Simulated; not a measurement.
# Run report: C$_{4}$H$_{6}$F$_{2}$, geometry relaxation

The run: geometry relaxation of C$_{4}$H$_{6}$F$_{2}$. Method and program: RKS PBE-D4/def2-SVP.

The geometry: force-field start. Figures and captions count atoms from 1; the log counts them from 0 in places.

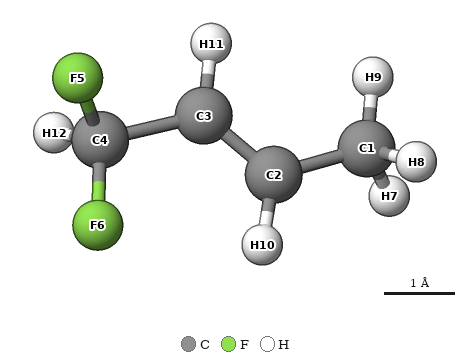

*The structure as given in the input (ball-and-stick view, seen at a tilt; atoms are numbered from 1 in the order of the input).*

Bond lengths as drawn: C–C 1.32 to 1.58 Å, C–F 1.35 to 1.36 Å and C–H 1.05 to 1.14 Å.

### Input file
```yaml
crystal:
  periodic: [false, false, false]
  atoms:
    - {symbol: C, position_ang: [-1.372500, -0.480100, -1.297000]}
    - {symbol: C, position_ang: [-0.332000, 0.245800, -0.555200]}
    - {symbol: C, position_ang: [0.289400, -0.292300, 0.474800]}
    - {symbol: C, position_ang: [1.484300, 0.378300, 1.268600]}
    - {symbol: F, position_ang: [1.082400, 0.407000, 2.571500]}
    - {symbol: F, position_ang: [1.615200, 1.668800, 0.880600]}
    - {symbol: H, position_ang: [-1.114500, -0.531200, -2.358200]}
    - {symbol: H, position_ang: [-2.301800, 0.172300, -1.256700]}
    - {symbol: H, position_ang: [-1.627500, -1.418100, -0.874500]}
    - {symbol: H, position_ang: [-0.064700, 1.254100, -0.862500]}
    - {symbol: H, position_ang: [0.047500, -1.289200, 0.853200]}
    - {symbol: H, position_ang: [2.371400, -0.170600, 1.189400]}
basis:
  gaussian: {orbitals: def2-SVP}
hamiltonian: {xc: pbe, dispersion: d4}
relax: {f_tol: 0.03, max_steps: 200}
```

Command:
```bash
dft run in.yaml --threads 4 --pin off --events-out ev --progress --plain --max-ram 10444MiB
```

### Output
```
Functional definition: PBE
  name "PBE"
  cite "Perdew, Burke & Ernzerhof, Phys. Rev. Lett. 77, 3865 (1996) doi:10.1103/PhysRevLett.77.3865"
  parent pbe
  parameter kappa = 0.804
  parameter beta = 0.06672455060314922
  exchange = pbe_x(kappa = kappa, mu = beta*pi^2/3)
  correlation = pbe_c(beta = beta)
1276 factors; their error is unknown
mean field evaluation 1: about -9651.5651 eV, gradient 6.0e1 eV
mean field evaluation 2: about -9642.2548 eV, gradient 8.3e1 eV
mean field evaluation 4: about -9660.4549 eV, gradient 8.8e0 eV
mean field evaluation 8: about -9660.6437 eV, gradient 1.3e-1 eV
mean field evaluation 16: about -9660.5685 eV, gradient 1.0e-3 eV
mean field -9660.56848958 eV, -355.0193438236 hartree, gradient 5.3e-5 eV, S^2 0.000000; 0 other end points of the search recorded, 0 dependent functions left out
the calculation of the forces begins
reference -9660.56851854 eV, -355.0193448877 hartree; 24, 24 occupied and 90, 90 virtual orbitals, 1276 factors
relax step   1: F+E_penalty+E_count = -9660.76863650 eV  Δ(F+E_penalty+E_count) = +0.000e0 eV  max|allowed force component| = 4.882e0 eV/Å  Δτ_max = 0.0000 Å  (30 SCF iters, accepted)
these checks for a lower state are left out or cut short: starts, cluster_reference, orbital_swaps, neighbouring_geometries, increment
1276 factors; their error is unknown
mean field -9660.89272447 eV, -355.0312592360 hartree, gradient 8.9e-6 eV, S^2 0.000000; 0 other end points of the search recorded, 0 dependent functions left out
the calculation of the forces begins
reference -9660.89275382 eV, -355.0312603145 hartree; 24, 24 occupied and 90, 90 virtual orbitals, 1276 factors
relax step   2: F+E_penalty+E_count = -9661.09160973 eV  Δ(F+E_penalty+E_count) = -3.230e-1 eV  max|allowed force component| = 1.250e0 eV/Å  Δτ_max = 0.1145 Å  (30 SCF iters, accepted)
these checks for a lower state are left out or cut short: starts, cluster_reference, orbital_swaps, neighbouring_geometries, increment
1276 factors; their error is unknown
mean field evaluation 32: about -9660.9459 eV, gradient 2.2e-3 eV
mean field -9660.94585609 eV, -355.0332117871 hartree, gradient 1.0e-5 eV, S^2 0.000000; 0 other end points of the search recorded, 0 dependent functions left out
the calculation of the forces begins
reference -9660.94588549 eV, -355.0332128675 hartree; 24, 24 occupied and 90, 90 virtual orbitals, 1276 factors
relax step   3: F+E_penalty+E_count = -9661.14488770 eV  Δ(F+E_penalty+E_count) = -5.328e-2 eV  max|allowed force component| = 2.982e-1 eV/Å  Δτ_max = 0.1054 Å  (31 SCF iters, accepted)
these checks for a lower state are left out or cut short: starts, cluster_reference, orbital_swaps, neighbouring_geometries, increment
1276 factors; their error is unknown
mean field -9660.95237063 eV, -355.0334511919 hartree, gradient 1.1e-5 eV, S^2 0.000000; 0 other end points of the search recorded, 0 dependent functions left out
the calculation of the forces begins
reference -9660.95240003 eV, -355.0334522724 hartree; 24, 24 occupied and 90, 90 virtual orbitals, 1276 factors
relax step   4: F+E_penalty+E_count = -9661.15168632 eV  Δ(F+E_penalty+E_count) = -6.799e-3 eV  max|allowed force component| = 1.520e-1 eV/Å  Δτ_max = 0.0334 Å  (32 SCF iters, accepted)
these checks for a lower state are left out or cut short: starts, cluster_reference, orbital_swaps, neighbouring_geometries, increment
1276 factors; their error is unknown
mean field -9660.95361652 eV, -355.0334969774 hartree, gradient 1.1e-5 eV, S^2 0.000000; 0 other end points of the search recorded, 0 dependent functions left out
the calculation of the forces begins
reference -9660.95364590 eV, -355.0334980572 hartree; 24, 24 occupied and 90, 90 virtual orbitals, 1276 factors
relax step   5: F+E_penalty+E_count = -9661.15297043 eV  Δ(F+E_penalty+E_count) = -1.284e-3 eV  max|allowed force component| = 8.326e-2 eV/Å  Δτ_max = 0.0080 Å  (33 SCF iters, accepted)
these checks for a lower state are left out or cut short: starts, cluster_reference, orbital_swaps, neighbouring_geometries, increment
1276 factors; their error is unknown
mean field -9660.95368142 eV, -355.0334993625 hartree, gradient 1.1e-5 eV, S^2 0.000000; 0 other end points of the search recorded, 0 dependent functions left out
the calculation of the forces begins
reference -9660.95371077 eV, -355.0335004412 hartree; 24, 24 occupied and 90, 90 virtual orbitals, 1276 factors
relax step   6: F+E_penalty+E_count = -9661.15306688 eV  Δ(F+E_penalty+E_count) = -9.645e-5 eV  max|allowed force component| = 4.941e-2 eV/Å  Δτ_max = 0.0105 Å  (33 SCF iters, accepted)
these checks for a lower state are left out or cut short: starts, cluster_reference, orbital_swaps, neighbouring_geometries, increment
1276 factors; their error is unknown
mean field -9660.95385592 eV, -355.0335057753 hartree, gradient 1.1e-5 eV, S^2 0.000000; 0 other end points of the search recorded, 0 dependent functions left out
the calculation of the forces begins
reference -9660.95388527 eV, -355.0335068540 hartree; 24, 24 occupied and 90, 90 virtual orbitals, 1276 factors
relax step   7: F+E_penalty+E_count = -9661.15322283 eV  Δ(F+E_penalty+E_count) = -1.560e-4 eV  max|allowed force component| = 4.670e-3 eV/Å  Δτ_max = 0.0043 Å  (33 SCF iters, accepted)
1276 factors; their error is unknown
mean field evaluation 64: about -9660.9539 eV, gradient 2.2e-5 eV
```

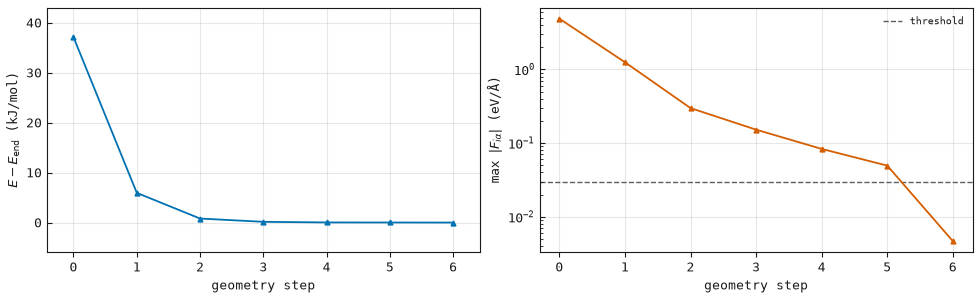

*Progress of the relaxation, step by step (the first geometry is step 0 here and step 1 in the log).*

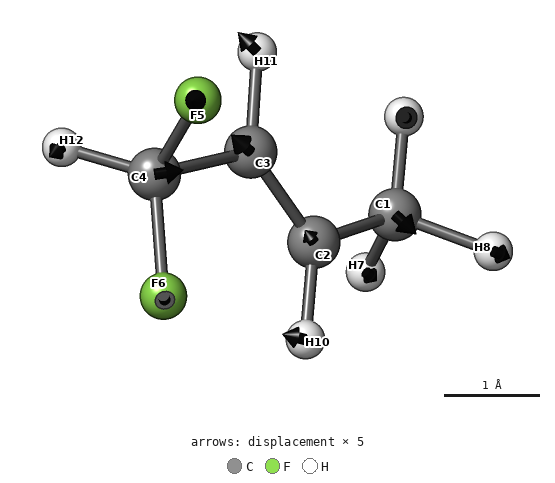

*The starting structure with the displacements as black arrows, magnified 5 times (ball-and-stick view, seen at a tilt). The two geometries are laid on each other by the best rigid fit.*

The largest moves after the best rigid fit, 0.063 Å, are those of C1 and C4. By element the largest moves are C 0.063 Å, H 0.060 Å, F 0.051 Å. Distances before and after: C3–C4 1.584 → 1.499 Å, C4–H12 1.046 → 1.117 Å, C1–H9 1.060 → 1.108 Å, C2–C3 1.318 → 1.345 Å. Among the angles that change: F6–C4–H12 113.4° → 107.6°, H7–C1–H9 113.7° → 108.3°, C2–C1–H8 106.1° → 110.9°. The energy falls by 37.1 kJ/mol in 6 geometry steps. Largest force component: 4.9 eV/Å at the start, 0.0047 eV/Å at the end. (Atoms are counted from 1 in the order of the input.)

```
mean field -9660.95385592 eV, -355.0335057753 hartree, gradient 2.2e-5 eV, S^2 0.000000; 1 other end points of the search recorded, 0 dependent functions left out
the calculation of the forces begins
reference -9660.95388527 eV, -355.0335068540 hartree; 24, 24 occupied and 90, 90 virtual orbitals, 1276 factors
Total energy: -9661.15325218 eV, -355.0408334529 hartree
Atom 0 at    -1.410891    -0.430568    -1.308789 Å, force     0.001106     0.002319     0.002936 eV/Å
Atom 1 at    -0.315481     0.227631    -0.531714 Å, force    -0.002711    -0.003201    -0.000418 eV/Å
Atom 2 at     0.329868    -0.314555     0.516344 Å, force    -0.000663     0.000769     0.000096 eV/Å
Atom 3 at     1.421728     0.380022     1.273286 Å, force    -0.000216     0.001646    -0.004670 eV/Å
Atom 4 at     1.102207     0.432615     2.610441 Å, force     0.001367    -0.001169     0.004352 eV/Å
Atom 5 at     1.604062     1.663161     0.832393 Å, force    -0.000623     0.001776    -0.002749 eV/Å
Atom 6 at    -1.139318    -0.520647    -2.382748 Å, force     0.000614     0.000169    -0.001530 eV/Å
Atom 7 at    -2.339178     0.179794    -1.278791 Å, force     0.000186     0.000152     0.000496 eV/Å
Atom 8 at    -1.648179    -1.441737    -0.923735 Å, force    -0.001908    -0.002295    -0.001689 eV/Å
Atom 9 at    -0.015902     1.242991    -0.846660 Å, force     0.001994     0.001300     0.000371 eV/Å
Atom 10 at     0.084466    -1.327034     0.881682 Å, force     0.000682    -0.000439    -0.000747 eV/Å
Atom 11 at     2.403819    -0.146873     1.192291 Å, force     0.000171    -0.001027     0.003551 eV/Å
Dipole moment:    -0.113775    -0.286377    -0.345690 e Å
```

### Trajectory as extended XYZ (Å, eV, eV/Å), 7 frames, from step=1 to step=7
```
12
Properties=species:S:1:pos:R:3:forces:R:3 step=1 energy=-9660.76864
C    -1.3725   -0.4801   -1.2970   -1.2560   2.5057  -0.5070
C    -0.3320    0.2458   -0.5552   -0.0298  -0.0540  -0.2983
C     0.2894   -0.2923    0.4748    2.6334   0.2271   1.8172
C     1.4843    0.3783    1.2686   -4.8818   0.5881  -0.6570
F     1.0824    0.4070    2.5715    0.3152  -0.1704   0.7284
F     1.6152    1.6688    0.8806    0.6164   0.2744  -0.3617
H    -1.1145   -0.5312   -2.3582    0.0593  -0.3155  -0.5446
H    -2.3018    0.1723   -1.2567    0.3172  -0.5293  -0.2014
H    -1.6275   -1.4181   -0.8745   -0.2252  -1.5980   0.5017
H    -0.0647    1.2541   -0.8625    0.1870   0.4880  -0.2827
H     0.0475   -1.2892    0.8532   -0.0928  -0.3759   0.0359
H     2.3714   -0.1706    1.1894    2.3568  -1.0402  -0.2305
12
Properties=species:S:1:pos:R:3:forces:R:3 step=2 energy=-9661.09161
C    -1.4173   -0.4408   -1.2977   -0.1896   0.7743  -0.2619
C    -0.2958    0.2228   -0.5690   -0.1138  -0.0829  -0.0529
C     0.3412   -0.3224    0.4744    0.8600   0.5283   0.9539
C     1.4295    0.3983    1.2955   -1.2504  -0.4611  -0.5728
F     1.0903    0.4073    2.6248   -0.0764  -0.0857   0.0119
F     1.5821    1.6893    0.8997    0.0889   0.1556  -0.1678
H    -1.1743   -0.5395   -2.3725   -0.0077  -0.1676  -0.1592
H    -2.3389    0.1971   -1.2693    0.2346  -0.1377   0.0422
H    -1.6722   -1.4139   -0.8715   -0.0619  -0.4738   0.1015
H     0.0283    1.2164   -0.9177   -0.0710   0.1421   0.0568
H     0.1201   -1.3399    0.8348   -0.1315  -0.0342   0.0456
H     2.3845   -0.1299    1.2024    0.7188  -0.1574   0.0026
12
Properties=species:S:1:pos:R:3:forces:R:3 step=3 energy=-9661.14489
C    -1.4084   -0.4346   -1.3180    0.0479   0.0092   0.0802
C    -0.3065    0.2282   -0.5426   -0.1319   0.0140   0.0384
C     0.3332   -0.3166    0.5104    0.0123   0.1801   0.1363
C     1.4277    0.3834    1.2752   -0.0793  -0.2982  -0.0879
F     1.1124    0.4254    2.6130   -0.0224  -0.0010   0.0101
F     1.6075    1.6645    0.8434    0.0237   0.1080  -0.0539
H    -1.1512   -0.5239   -2.3972    0.0305  -0.0199   0.0668
H    -2.3398    0.1712   -1.2832    0.0151   0.0172   0.0243
H    -1.6424   -1.4456   -0.9222    0.0320   0.0691  -0.0705
H    -0.0279    1.2603   -0.8400    0.0482  -0.1985  -0.0174
H     0.0652   -1.3143    0.9081    0.0704   0.0398  -0.1382
H     2.4074   -0.1531    1.1872   -0.0464   0.0803   0.0118
12
Properties=species:S:1:pos:R:3:forces:R:3 step=4 energy=-9661.15169
C    -1.4114   -0.4296   -1.3107    0.0212  -0.0526   0.0465
C    -0.3178    0.2319   -0.5295    0.0261  -0.0105  -0.1040
C     0.3246   -0.3113    0.5204    0.0142  -0.0101   0.0119
C     1.4201    0.3826    1.2739    0.0655  -0.1520  -0.0006
F     1.1111    0.4218    2.6137   -0.0030   0.0086   0.0226
F     1.5953    1.6666    0.8428    0.0167   0.0831  -0.0291
H    -1.1398   -0.5264   -2.3852    0.0137   0.0096   0.0406
H    -2.3402    0.1792   -1.2855   -0.0128   0.0118   0.0047
H    -1.6493   -1.4405   -0.9186    0.0089   0.0637  -0.0343
H    -0.0049    1.2428   -0.8568   -0.0541  -0.0763   0.0641
H     0.0853   -1.3264    0.8888   -0.0231   0.0694  -0.0329
H     2.4041   -0.1459    1.1807   -0.0733   0.0553   0.0104
12
Properties=species:S:1:pos:R:3:forces:R:3 step=5 energy=-9661.15297
C    -1.4104   -0.4305   -1.3097    0.0013  -0.0124   0.0090
C    -0.3147    0.2284   -0.5329   -0.0168   0.0014  -0.0233
C     0.3263   -0.3125    0.5182    0.0346   0.0054   0.0242
C     1.4207    0.3817    1.2732    0.0112  -0.0833   0.0020
F     1.1091    0.4239    2.6126   -0.0031   0.0037   0.0108
F     1.5973    1.6662    0.8401    0.0107   0.0495  -0.0212
H    -1.1383   -0.5251   -2.3834    0.0014   0.0012   0.0058
H    -2.3382    0.1807   -1.2825    0.0015   0.0025   0.0005
H    -1.6495   -1.4402   -0.9204    0.0015   0.0135  -0.0114
H    -0.0111    1.2422   -0.8518   -0.0086  -0.0216   0.0148
H     0.0829   -1.3245    0.8875   -0.0142   0.0160  -0.0164
H     2.4032   -0.1454    1.1831   -0.0194   0.0241   0.0051
12
Properties=species:S:1:pos:R:3:forces:R:3 step=6 energy=-9661.15307
C    -1.4108   -0.4303   -1.3087    0.0029  -0.0062   0.0134
C    -0.3154    0.2289   -0.5318   -0.0111   0.0130  -0.0436
C     0.3293   -0.3140    0.5158    0.0147  -0.0073   0.0200
C     1.4211    0.3808    1.2733    0.0159  -0.0494  -0.0151
F     1.1014    0.4305    2.6097   -0.0020   0.0013   0.0351
F     1.6039    1.6639    0.8355   -0.0021   0.0260  -0.0192
H    -1.1404   -0.5224   -2.3830    0.0048  -0.0019   0.0074
H    -2.3396    0.1793   -1.2797    0.0006   0.0017   0.0041
H    -1.6469   -1.4407   -0.9198   -0.0042   0.0077  -0.0159
H    -0.0138    1.2439   -0.8491   -0.0092  -0.0213   0.0170
H     0.0852   -1.3277    0.8811    0.0001   0.0266  -0.0096
H     2.4032   -0.1473    1.1908   -0.0105   0.0099   0.0064
12
Properties=species:S:1:pos:R:3:forces:R:3 step=7 energy=-9661.15322
C    -1.4109   -0.4306   -1.3088    0.0011   0.0023   0.0029
C    -0.3155    0.2276   -0.5317   -0.0027  -0.0032  -0.0004
C     0.3299   -0.3146    0.5163   -0.0007   0.0008   0.0001
C     1.4217    0.3800    1.2733   -0.0002   0.0016  -0.0047
F     1.1022    0.4326    2.6104    0.0014  -0.0012   0.0044
F     1.6041    1.6632    0.8324   -0.0006   0.0018  -0.0027
H    -1.1393   -0.5206   -2.3827    0.0006   0.0002  -0.0015
H    -2.3392    0.1798   -1.2788    0.0002   0.0002   0.0005
H    -1.6482   -1.4417   -0.9237   -0.0019  -0.0023  -0.0017
H    -0.0159    1.2430   -0.8467    0.0020   0.0013   0.0004
H     0.0845   -1.3270    0.8817    0.0007  -0.0004  -0.0007
H     2.4038   -0.1469    1.1923    0.0002  -0.0010   0.0036
```

### Results in brief

- outcome: converged
- total energy: −9661.1533 eV
- mean-field energy: −9660.9539 eV
- dispersion energy: −0.1994 eV
- SCF solution under orbital rotations: stable
- largest force (length of the vector) at the end: 0.005 eV/Å
- dipole moment: 2.22 D
- hardware: 4 threads of Arm Neoverse V1, 23 GiB of memory available, shared host
- wall time: 9 s (CPU time 32 s)
- peak memory: 0.15 GiB
